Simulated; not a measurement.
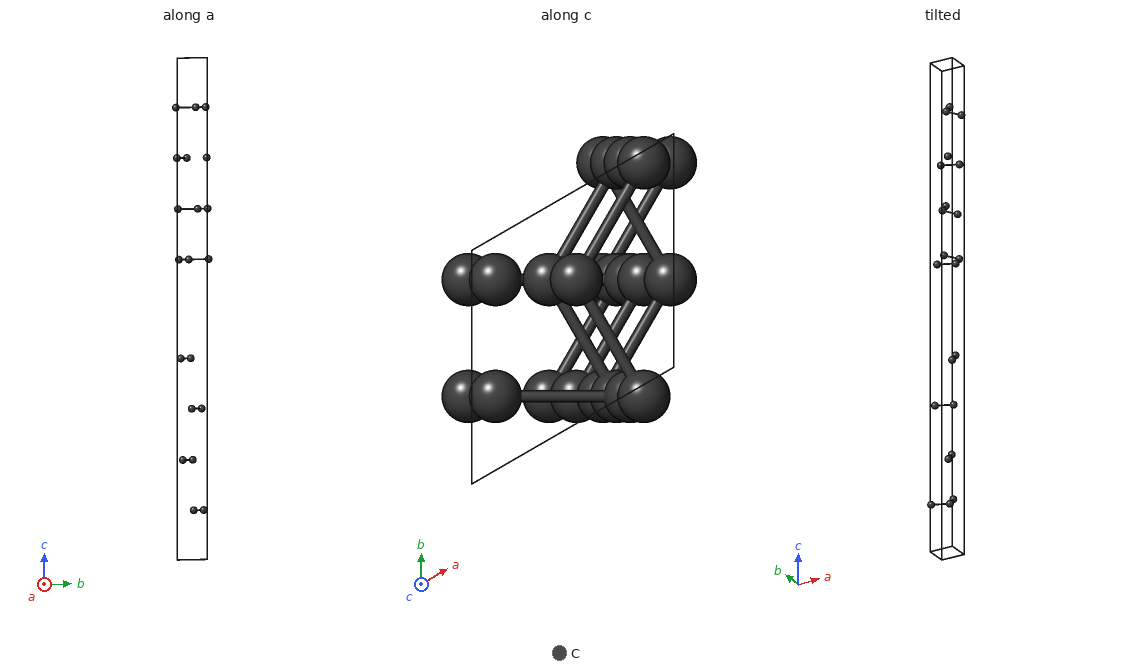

Structure drawing (ball-and-stick), viewed along the a axis, along the c axis and slightly off an axis. One cell (the run's own, in a reduced setting) is framed, with atoms on its boundary repeated.

The element is carbon. The cell holds 16 atoms. Each C atom is coordinated by three C in a trigonal planar arrangement. The bonds build C layers parallel to (001).

The structure comes from a structure as deposited in the Crystallography Open Database. Earlier steps of the study may have refined or changed the cell and positions. It was set up as input for a calculation with the program.

Timing: the PBEsol single point behind this was stopped at its time limit after 5.5 min of wall time on 2 threads of Arm Neoverse V1. Shared host; development build.
